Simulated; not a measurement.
# GeO₂ (singlet): PBE, r2SCAN, PBE0, B3LYP, wB97M-V, B2PLYP over vertical spin and charge gaps and displaced geometries, cc-pVDZ

How well do these functionals follow the top wave-function level for GeO₂ (singlet) over vertical spin and charge gaps and displaced geometries?

Program: an electronic-structure code, Gaussian basis. Level of theory: cc-pVDZ, all electrons in the functionals, frozen cores in the correlation of double hybrids and RPA. These are calculated values, not measurements.

To be run: PBE, r2SCAN, PBE0, B3LYP, wB97M-V, B2PLYP, at charge 0, singlet; charge 0, triplet; charge 1, doublet; displaced geometry v1; displaced geometry v2.

28 further runs of the same task are left out: 12 for a known fault of the program, 2 that didn't finish, 14 set aside as unsound or not needed.

## (1) What is computed

The geometry is a PBE0/def2-TZVP stationary point (not a proven minimum). No spin-orbit coupling is included. The filled d shell of Ge may be among the frozen orbitals whatever the setting's name suggests; the logs give the count.

3 atoms, charge 0, spin multiplicity 1.

Atoms are counted from 1 here; the program's logs count them from 0.

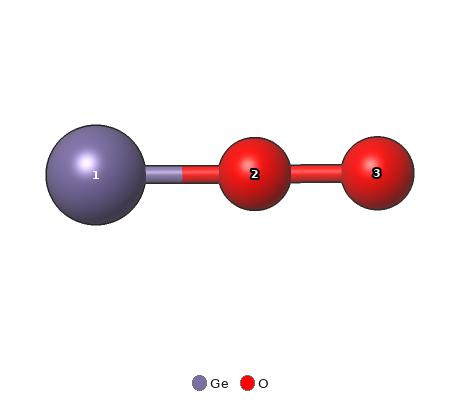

The geometry (germanium purple, oxygen red); atoms are numbered from 1 in the order of the file.

No dispersion term is added; wB97M-V holds VV10 nonlocal correlation. B3LYP takes the VWN-RPA correlation.

The geometry shown and the zero of energy belong to the point charge 0, singlet. The yardstick, UCCSD(T), and other wave-function levels (R restricted, U unrestricted, valence and pair active spaces) come from earlier runs.

## (2) PBE, charge 0, singlet

Input file in.yaml:

```yaml
crystal:
  periodic: [false, false, false]
  atoms:
    - {symbol: Ge, position_ang: [0.000000, 0.000000, 1.545900]}
    - {symbol: O, position_ang: [0.000000, 0.000000, -0.127100]}
    - {symbol: O, position_ang: [0.000000, 0.000000, -1.418800]}
basis:
  gaussian: {orbitals: cc-pVDZ}
magnetization: {spin_polarized: true, initial_magnetization: 0}
hamiltonian: {xc: {name: PBE}}
output: {orbitals: {seedname: orbitals}}
```

Launch:

```sh
$ dft run in.yaml --threads 1 --pin off --events-out ev --progress --plain --max-ram 2393MiB
```

What it wrote (excerpt; [...] marks lines left out):

```text
Functional definition: PBE
  name "PBE"
  cite "Perdew, Burke & Ernzerhof, Phys. Rev. Lett. 77, 3865 (1996) doi:10.1103/PhysRevLett.77.3865"
  parent pbe
[...]
645 factors; their error is unknown
[...]
mean field -60595.53807290 eV, -2226.8449510483 hartree, gradient 3.0e-5 eV, S^2 0.000000; 2 other end points of the search recorded, 0 dependent functions left out
reference -60595.53809443 eV, -2226.8449518395 hartree; 24, 24 occupied and 31, 31 virtual orbitals, 645 factors
Total energy: -60595.53809443 eV, -2226.8449518395 hartree
```

Wall time 1.9 s (1 thread of Arm Neoverse V2, shared host).

From the report: ⟨S²⟩ of the determinant 0.000 (pure singlet: 0.00).

## (3) PBE, charge 0, triplet

in.yaml, as its differences from that of step 2:

```diff
@@ -8,3 +8,3 @@
   gaussian: {orbitals: cc-pVDZ}
-magnetization: {spin_polarized: true, initial_magnetization: 0}
+magnetization: {spin_polarized: true, initial_magnetization: 2}
 hamiltonian: {xc: {name: PBE}}
```

Same command.

What it wrote (excerpt; [...] marks lines left out):

```text
Functional definition: PBE
  name "PBE"
  cite "Perdew, Burke & Ernzerhof, Phys. Rev. Lett. 77, 3865 (1996) doi:10.1103/PhysRevLett.77.3865"
  parent pbe
[...]
645 factors; their error is unknown
[...]
mean field -60593.64510990 eV, -2226.7753859411 hartree, gradient 2.7e-5 eV, S^2 2.003640; 6 other end points of the search recorded, 0 dependent functions left out
reference -60593.64513495 eV, -2226.7753868615 hartree; 25, 23 occupied and 30, 32 virtual orbitals, 645 factors
Total energy: -60593.64513495 eV, -2226.7753868615 hartree
```

It took 4.8 s on 1 thread of Arm Neoverse V2, shared host.

From the report: ⟨S²⟩ of the determinant 2.004 (pure triplet: 2.00).

From charge 0, singlet: +43.7 kcal/mol.

## (4) PBE, charge 1, doublet

in.yaml, as its differences from that of step 3:

```diff
@@ -8,3 +8,4 @@
   gaussian: {orbitals: cc-pVDZ}
-magnetization: {spin_polarized: true, initial_magnetization: 2}
+total_charge: 1
+magnetization: {spin_polarized: true, initial_magnetization: 1}
 hamiltonian: {xc: {name: PBE}}
```

Same command.

What it wrote (excerpt; [...] marks lines left out):

```text
Functional definition: PBE
  name "PBE"
  cite "Perdew, Burke & Ernzerhof, Phys. Rev. Lett. 77, 3865 (1996) doi:10.1103/PhysRevLett.77.3865"
  parent pbe
[...]
645 factors; their error is unknown
[...]
mean field -60586.86371924 eV, -2226.5261744307 hartree, gradient 5.8e-5 eV, S^2 0.755225; 4 other end points of the search recorded, 0 dependent functions left out
reference -60586.86374429 eV, -2226.5261753516 hartree; 24, 23 occupied and 31, 32 virtual orbitals, 645 factors
Total energy: -60586.86374429 eV, -2226.5261753516 hartree
```

It took 3.8 s on 1 thread of Arm Neoverse V2, shared host.

From the report: ⟨S²⟩ of the determinant 0.755 (pure doublet: 0.75).

From charge 0, singlet: +200.0 kcal/mol.

## (5) PBE, displaced geometry v1

Input file in.yaml:

```yaml
crystal:
  periodic: [false, false, false]
  atoms:
    - {symbol: Ge, position_ang: [-0.015433, -0.009008, 1.567540]}
    - {symbol: O, position_ang: [-0.016266, -0.025151, -0.116613]}
    - {symbol: O, position_ang: [0.031698, 0.034159, -1.450927]}
basis:
  gaussian: {orbitals: cc-pVDZ}
magnetization: {spin_polarized: true, initial_magnetization: 0}
hamiltonian: {xc: {name: PBE}}
output: {orbitals: {seedname: orbitals}}
```

Launched as before.

What it wrote (excerpt; [...] marks lines left out):

```text
Functional definition: PBE
  name "PBE"
  cite "Perdew, Burke & Ernzerhof, Phys. Rev. Lett. 77, 3865 (1996) doi:10.1103/PhysRevLett.77.3865"
  parent pbe
[...]
645 factors; their error is unknown
[...]
mean field -60595.52789748 eV, -2226.8445771082 hartree, gradient 2.1e-5 eV, S^2 0.000000; 2 other end points of the search recorded, 0 dependent functions left out
reference -60595.52791914 eV, -2226.8445779043 hartree; 24, 24 occupied and 31, 31 virtual orbitals, 645 factors
Total energy: -60595.52791914 eV, -2226.8445779043 hartree
```

Run time: 1.8 s. Hardware: 1 thread of Arm Neoverse V2, shared host.

From the report: ⟨S²⟩ of the determinant 0.000 (pure singlet: 0.00).

From charge 0, singlet: +0.2 kcal/mol.

## (6) PBE, displaced geometry v2

Input file in.yaml:

```yaml
crystal:
  periodic: [false, false, false]
  atoms:
    - {symbol: Ge, position_ang: [0.084376, 0.005225, 1.540898]}
    - {symbol: O, position_ang: [-0.080498, 0.013599, -0.120509]}
    - {symbol: O, position_ang: [-0.003878, -0.018825, -1.420389]}
basis:
  gaussian: {orbitals: cc-pVDZ}
magnetization: {spin_polarized: true, initial_magnetization: 0}
hamiltonian: {xc: {name: PBE}}
output: {orbitals: {seedname: orbitals}}
```

The command is unchanged.

What it wrote (excerpt; [...] marks lines left out):

```text
Functional definition: PBE
  name "PBE"
  cite "Perdew, Burke & Ernzerhof, Phys. Rev. Lett. 77, 3865 (1996) doi:10.1103/PhysRevLett.77.3865"
  parent pbe
[...]
645 factors; their error is unknown
[...]
mean field -60595.50447915 eV, -2226.8437165005 hartree, gradient 2.1e-5 eV, S^2 0.000000; 2 other end points of the search recorded, 0 dependent functions left out
reference -60595.50450085 eV, -2226.8437172980 hartree; 24, 24 occupied and 31, 31 virtual orbitals, 645 factors
Total energy: -60595.50450085 eV, -2226.8437172980 hartree
```

It took 1.9 s on 1 thread of Arm Neoverse V2, shared host.

From the report: ⟨S²⟩ of the determinant 0.000 (pure singlet: 0.00).

From charge 0, singlet: +0.8 kcal/mol.

## (7) r2SCAN, charge 0, singlet

Input file in.yaml:

```yaml
crystal:
  periodic: [false, false, false]
  atoms:
    - {symbol: Ge, position_ang: [0.000000, 0.000000, 1.545900]}
    - {symbol: O, position_ang: [0.000000, 0.000000, -0.127100]}
    - {symbol: O, position_ang: [0.000000, 0.000000, -1.418800]}
basis:
  gaussian: {orbitals: cc-pVDZ}
magnetization: {spin_polarized: true, initial_magnetization: 0}
hamiltonian: {xc: {name: r2SCAN}}
```

Launched as before.

What it wrote (excerpt; [...] marks lines left out):

```text
Functional definition: r2SCAN
  name "r2SCAN"
  cite "Furness, Kaplan, Ning, Perdew & Sun, J. Phys. Chem. Lett. 11, 8208 (2020) doi:10.1021/acs.jpclett.0c02405"
  cite "Furness, Kaplan, Ning, Perdew & Sun, J. Phys. Chem. Lett. 11, 9248 (2020) doi:10.1021/acs.jpclett.0c03077"
  parent r2scan
[...]
645 factors; their error is unknown
[...]
mean field -60605.43120371 eV, -2227.2085168996 hartree, gradient 7.0e-6 eV, S^2 0.000000; 2 other end points of the search recorded, 0 dependent functions left out
reference -60605.43121115 eV, -2227.2085171731 hartree; 24, 24 occupied and 31, 31 virtual orbitals, 645 factors
Total energy: -60605.43121115 eV, -2227.2085171731 hartree
```

It took 11 s on 1 thread of Arm Neoverse V2, shared host.

From the report: ⟨S²⟩ of the determinant 0.000 (pure singlet: 0.00).

## (8) r2SCAN, charge 0, triplet

in.yaml, as its differences from that of step 7:

```diff
@@ -8,3 +8,3 @@
   gaussian: {orbitals: cc-pVDZ}
-magnetization: {spin_polarized: true, initial_magnetization: 0}
+magnetization: {spin_polarized: true, initial_magnetization: 2}
 hamiltonian: {xc: {name: r2SCAN}}
```

Same command.

What it wrote (excerpt; [...] marks lines left out):

```text
Functional definition: r2SCAN
  name "r2SCAN"
  cite "Furness, Kaplan, Ning, Perdew & Sun, J. Phys. Chem. Lett. 11, 8208 (2020) doi:10.1021/acs.jpclett.0c02405"
  cite "Furness, Kaplan, Ning, Perdew & Sun, J. Phys. Chem. Lett. 11, 9248 (2020) doi:10.1021/acs.jpclett.0c03077"
  parent r2scan
[...]
645 factors; their error is unknown
[...]
mean field -60603.82390529 eV, -2227.1494497721 hartree, gradient 3.9e-6 eV, S^2 2.010662; 7 other end points of the search recorded, 0 dependent functions left out
reference -60603.82391337 eV, -2227.1494500691 hartree; 25, 23 occupied and 30, 32 virtual orbitals, 645 factors
Total energy: -60603.82391337 eV, -2227.1494500691 hartree
```

It took 23 s on 1 thread of Arm Neoverse V2, shared host.

From the report: ⟨S²⟩ of the determinant 2.011 (pure triplet: 2.00).

From charge 0, singlet: +37.1 kcal/mol.

## (9) r2SCAN, charge 1, doublet

in.yaml, as its differences from that of step 8:

```diff
@@ -8,3 +8,4 @@
   gaussian: {orbitals: cc-pVDZ}
-magnetization: {spin_polarized: true, initial_magnetization: 2}
+total_charge: 1
+magnetization: {spin_polarized: true, initial_magnetization: 1}
 hamiltonian: {xc: {name: r2SCAN}}
```

The command is unchanged.

What it wrote (excerpt; [...] marks lines left out):

```text
Functional definition: r2SCAN
  name "r2SCAN"
  cite "Furness, Kaplan, Ning, Perdew & Sun, J. Phys. Chem. Lett. 11, 8208 (2020) doi:10.1021/acs.jpclett.0c02405"
  cite "Furness, Kaplan, Ning, Perdew & Sun, J. Phys. Chem. Lett. 11, 9248 (2020) doi:10.1021/acs.jpclett.0c03077"
  parent r2scan
[...]
645 factors; their error is unknown
[...]
mean field -60596.82643830 eV, -2226.8922976034 hartree, gradient 9.0e-5 eV, S^2 0.761074; 4 other end points of the search recorded, 0 dependent functions left out
reference -60596.82644647 eV, -2226.8922979037 hartree; 24, 23 occupied and 31, 32 virtual orbitals, 645 factors
Total energy: -60596.82644647 eV, -2226.8922979037 hartree
```

Run time: 13 s. Hardware: 1 thread of Arm Neoverse V2, shared host.

From the report: ⟨S²⟩ of the determinant 0.761 (pure doublet: 0.75).

From charge 0, singlet: +198.4 kcal/mol.

## (10) r2SCAN, displaced geometry v1

Input file in.yaml:

```yaml
crystal:
  periodic: [false, false, false]
  atoms:
    - {symbol: Ge, position_ang: [-0.015433, -0.009008, 1.567540]}
    - {symbol: O, position_ang: [-0.016266, -0.025151, -0.116613]}
    - {symbol: O, position_ang: [0.031698, 0.034159, -1.450927]}
basis:
  gaussian: {orbitals: cc-pVDZ}
magnetization: {spin_polarized: true, initial_magnetization: 0}
hamiltonian: {xc: {name: r2SCAN}}
```

The command is unchanged.

What it wrote (excerpt; [...] marks lines left out):

```text
Functional definition: r2SCAN
  name "r2SCAN"
  cite "Furness, Kaplan, Ning, Perdew & Sun, J. Phys. Chem. Lett. 11, 8208 (2020) doi:10.1021/acs.jpclett.0c02405"
  cite "Furness, Kaplan, Ning, Perdew & Sun, J. Phys. Chem. Lett. 11, 9248 (2020) doi:10.1021/acs.jpclett.0c03077"
  parent r2scan
[...]
645 factors; their error is unknown
[...]
mean field -60605.40605445 eV, -2227.2075926812 hartree, gradient 7.3e-6 eV, S^2 0.000000; 2 other end points of the search recorded, 0 dependent functions left out
reference -60605.40606191 eV, -2227.2075929557 hartree; 24, 24 occupied and 31, 31 virtual orbitals, 645 factors
Total energy: -60605.40606191 eV, -2227.2075929557 hartree
```

It took 11 s on 1 thread of Arm Neoverse V2, shared host.

From the report: ⟨S²⟩ of the determinant 0.000 (pure singlet: 0.00).

From charge 0, singlet: +0.6 kcal/mol.

## (11) r2SCAN, displaced geometry v2

Input file in.yaml:

```yaml
crystal:
  periodic: [false, false, false]
  atoms:
    - {symbol: Ge, position_ang: [0.084376, 0.005225, 1.540898]}
    - {symbol: O, position_ang: [-0.080498, 0.013599, -0.120509]}
    - {symbol: O, position_ang: [-0.003878, -0.018825, -1.420389]}
basis:
  gaussian: {orbitals: cc-pVDZ}
magnetization: {spin_polarized: true, initial_magnetization: 0}
hamiltonian: {xc: {name: r2SCAN}}
output: {forces: true}
```

The command is unchanged.

What it wrote (excerpt; [...] marks lines left out):

```text
Functional definition: r2SCAN
  name "r2SCAN"
  cite "Furness, Kaplan, Ning, Perdew & Sun, J. Phys. Chem. Lett. 11, 8208 (2020) doi:10.1021/acs.jpclett.0c02405"
  cite "Furness, Kaplan, Ning, Perdew & Sun, J. Phys. Chem. Lett. 11, 9248 (2020) doi:10.1021/acs.jpclett.0c03077"
  parent r2scan
[...]
645 factors; their error is unknown
[...]
reference -60605.40032959 eV, -2227.2073822966 hartree; 24, 24 occupied and 31, 31 virtual orbitals, 645 factors
Total energy: -60605.40032959 eV, -2227.2073822966 hartree
Atom 0 at     0.084376     0.005225     1.540898 Å, force    -0.010327     0.025150     1.684184 eV/Å
Atom 1 at    -0.080498     0.013599    -0.120509 Å, force     0.253598    -0.075107    -1.963322 eV/Å
Atom 2 at    -0.003878    -0.018825    -1.420389 Å, force    -0.243270     0.049957     0.279138 eV/Å
Dipole moment:     0.066053    -0.002067     0.759147 e Å
```

Run time: 12 s. Hardware: 1 thread of Arm Neoverse V2, shared host.

From the report: ⟨S²⟩ of the determinant 0.000 (pure singlet: 0.00).

From charge 0, singlet: +0.7 kcal/mol.

## (12) PBE0, charge 0, singlet

Input file in.yaml:

```yaml
crystal:
  periodic: [false, false, false]
  atoms:
    - {symbol: Ge, position_ang: [0.000000, 0.000000, 1.545900]}
    - {symbol: O, position_ang: [0.000000, 0.000000, -0.127100]}
    - {symbol: O, position_ang: [0.000000, 0.000000, -1.418800]}
basis:
  gaussian: {orbitals: cc-pVDZ}
magnetization: {spin_polarized: true, initial_magnetization: 0}
hamiltonian: {xc: {name: PBE0}}
output: {orbitals: {seedname: orbitals}}
```

Same command.

What it wrote (excerpt; [...] marks lines left out):

```text
Functional definition: PBE0
  name "PBE0"
  cite "Adamo & Barone, J. Chem. Phys. 110, 6158 (1999) doi:10.1063/1.478522"
  cite "Perdew, Burke & Ernzerhof, Phys. Rev. Lett. 77, 3865 (1996) doi:10.1103/PhysRevLett.77.3865"
  parent pbe
[...]
591 factors; integrals over basis functions are off by at most 1.0e-3 eV
[...]
mean field -60595.90764660 eV, -2226.8585326310 hartree, gradient 4.2e-6 eV, S^2 0.084949; 4 other end points of the search recorded, 0 dependent functions left out
reference -60595.90766296 eV, -2226.8585332325 hartree; 24, 24 occupied and 31, 31 virtual orbitals, 591 factors
Total energy: -60595.90766296 eV, -2226.8585332325 hartree
```

Wall time 6 s (1 thread of Arm Neoverse V2, shared host).

From the report: ⟨S²⟩ of the determinant 0.085 (pure singlet: 0.00).

The fields below are evaluated on a grid from the run's orbitals.

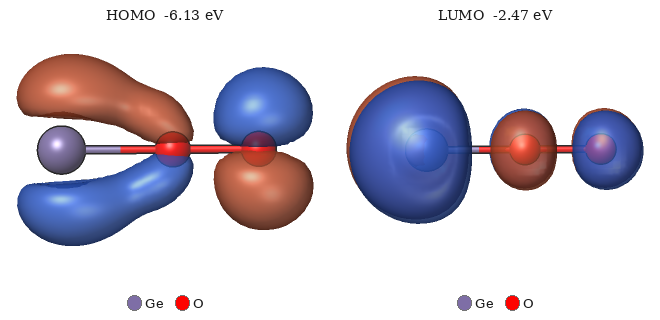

PBE0/cc-pVDZ orbitals (alpha spin) near the gap, drawn at the value that encloses 70 % of each; the two colours are the two signs.

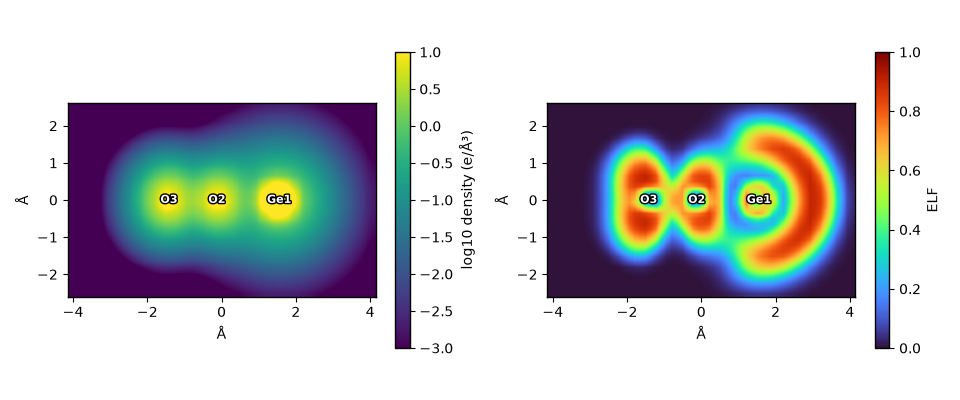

Density (left) and ELF (right) in a plane through or near 3 of the atoms.

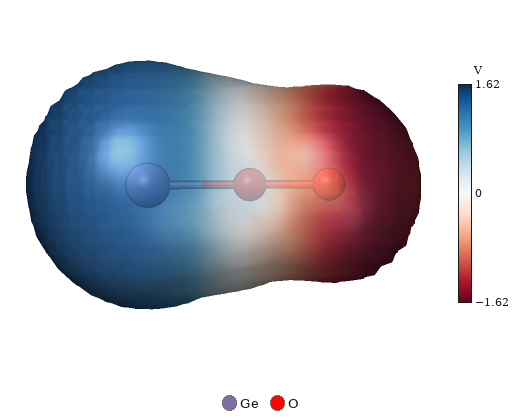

Electrostatic potential on the surface of density 0.002 e/bohr³; red is low, blue high. It runs from -1.62 V near O3 to 1.56 V near Ge1.

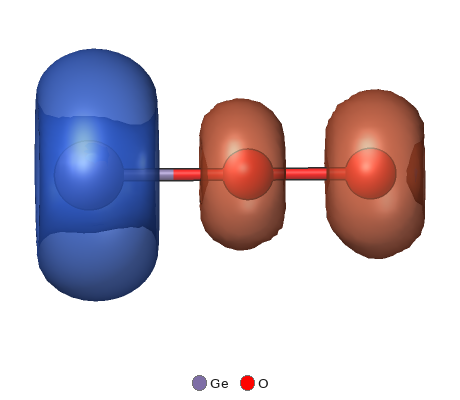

Spin density at ±0.02 e/Å³ (alpha excess blue, beta excess red).

## (13) PBE0, charge 0, triplet

in.yaml, as its differences from that of step 12:

```diff
@@ -8,3 +8,3 @@
   gaussian: {orbitals: cc-pVDZ}
-magnetization: {spin_polarized: true, initial_magnetization: 0}
+magnetization: {spin_polarized: true, initial_magnetization: 2}
 hamiltonian: {xc: {name: PBE0}}
```

Launched as before.

What it wrote (excerpt; [...] marks lines left out):

```text
Functional definition: PBE0
  name "PBE0"
  cite "Adamo & Barone, J. Chem. Phys. 110, 6158 (1999) doi:10.1063/1.478522"
  cite "Perdew, Burke & Ernzerhof, Phys. Rev. Lett. 77, 3865 (1996) doi:10.1103/PhysRevLett.77.3865"
  parent pbe
[...]
591 factors; integrals over basis functions are off by at most 1.0e-3 eV
[...]
mean field -60594.62873224 eV, -2226.8115333952 hartree, gradient 1.2e-5 eV, S^2 2.006837; 1 other end points of the search recorded, 0 dependent functions left out
reference -60594.62875126 eV, -2226.8115340941 hartree; 25, 23 occupied and 30, 32 virtual orbitals, 591 factors
Total energy: -60594.62875126 eV, -2226.8115340941 hartree
```

It took 3.1 s on 1 thread of Arm Neoverse V2, shared host.

From the report: ⟨S²⟩ of the determinant 2.007 (pure triplet: 2.00).

From charge 0, singlet: +29.5 kcal/mol.

## (14) PBE0, charge 1, doublet

in.yaml, as its differences from that of step 13:

```diff
@@ -8,3 +8,4 @@
   gaussian: {orbitals: cc-pVDZ}
-magnetization: {spin_polarized: true, initial_magnetization: 2}
+total_charge: 1
+magnetization: {spin_polarized: true, initial_magnetization: 1}
 hamiltonian: {xc: {name: PBE0}}
```

Launched as before.

What it wrote (excerpt; [...] marks lines left out):

```text
Functional definition: PBE0
  name "PBE0"
  cite "Adamo & Barone, J. Chem. Phys. 110, 6158 (1999) doi:10.1063/1.478522"
  cite "Perdew, Burke & Ernzerhof, Phys. Rev. Lett. 77, 3865 (1996) doi:10.1103/PhysRevLett.77.3865"
  parent pbe
[...]
591 factors; integrals over basis functions are off by at most 1.0e-3 eV
[...]
mean field -60587.65544642 eV, -2226.5552698681 hartree, gradient 5.7e-5 eV, S^2 0.756041; 3 other end points of the search recorded, 0 dependent functions left out
reference -60587.65546493 eV, -2226.5552705482 hartree; 24, 23 occupied and 31, 32 virtual orbitals, 591 factors
Total energy: -60587.65546493 eV, -2226.5552705482 hartree
```

Wall time 6 s (1 thread of Arm Neoverse V2, shared host).

From the report: ⟨S²⟩ of the determinant 0.756 (pure doublet: 0.75).

From charge 0, singlet: +190.3 kcal/mol.

The fields below are evaluated on a grid from the run's orbitals.

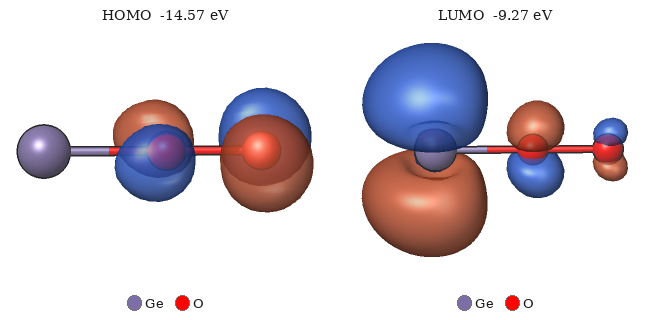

PBE0/cc-pVDZ orbitals (alpha spin) near the gap, drawn at the value that encloses 70 % of each; the two colours are the two signs.

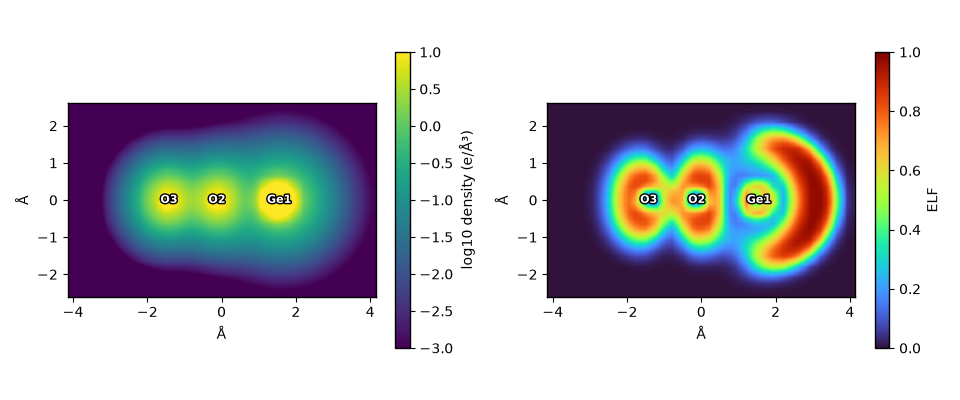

Density (left) and ELF (right) in a plane through or near 3 of the atoms.

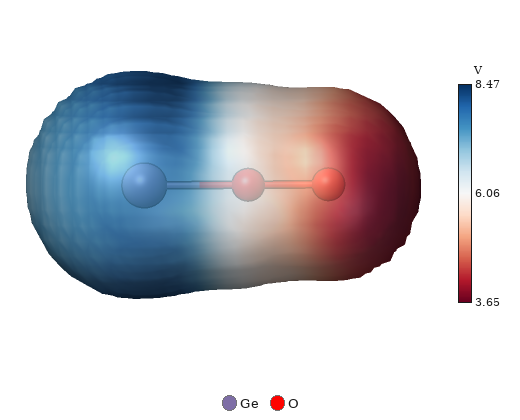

Electrostatic potential on the surface of density 0.002 e/bohr³; red is low, blue high. It runs from 3.65 V near O3 to 8.47 V near Ge1.

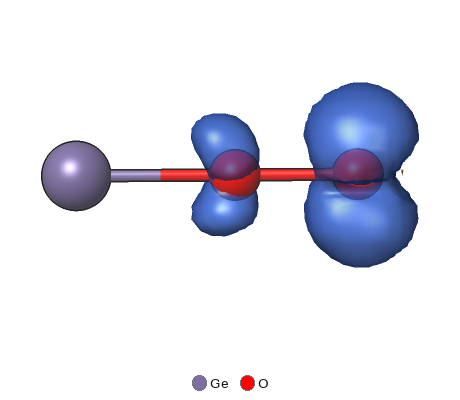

Spin density at ±0.09 e/Å³ (alpha excess blue, beta excess red).

## (15) PBE0, displaced geometry v1

Input file in.yaml:

```yaml
crystal:
  periodic: [false, false, false]
  atoms:
    - {symbol: Ge, position_ang: [-0.015433, -0.009008, 1.567540]}
    - {symbol: O, position_ang: [-0.016266, -0.025151, -0.116613]}
    - {symbol: O, position_ang: [0.031698, 0.034159, -1.450927]}
basis:
  gaussian: {orbitals: cc-pVDZ}
magnetization: {spin_polarized: true, initial_magnetization: 0}
hamiltonian: {xc: {name: PBE0}}
output: {orbitals: {seedname: orbitals}}
```

The command is unchanged.

What it wrote (excerpt; [...] marks lines left out):

```text
Functional definition: PBE0
  name "PBE0"
  cite "Adamo & Barone, J. Chem. Phys. 110, 6158 (1999) doi:10.1063/1.478522"
  cite "Perdew, Burke & Ernzerhof, Phys. Rev. Lett. 77, 3865 (1996) doi:10.1103/PhysRevLett.77.3865"
  parent pbe
[...]
591 factors; integrals over basis functions are off by at most 7.6e-4 eV
[...]
mean field -60595.86318895 eV, -2226.8568988427 hartree, gradient 3.5e-6 eV, S^2 0.075450; 5 other end points of the search recorded, 0 dependent functions left out
reference -60595.86320542 eV, -2226.8568994479 hartree; 24, 24 occupied and 31, 31 virtual orbitals, 591 factors
Total energy: -60595.86320542 eV, -2226.8568994479 hartree
```

It took 6.5 s on 1 thread of Arm Neoverse V2, shared host.

From the report: ⟨S²⟩ of the determinant 0.075 (pure singlet: 0.00).

From charge 0, singlet: +1.0 kcal/mol.

(Continued in part 2 of 3.)
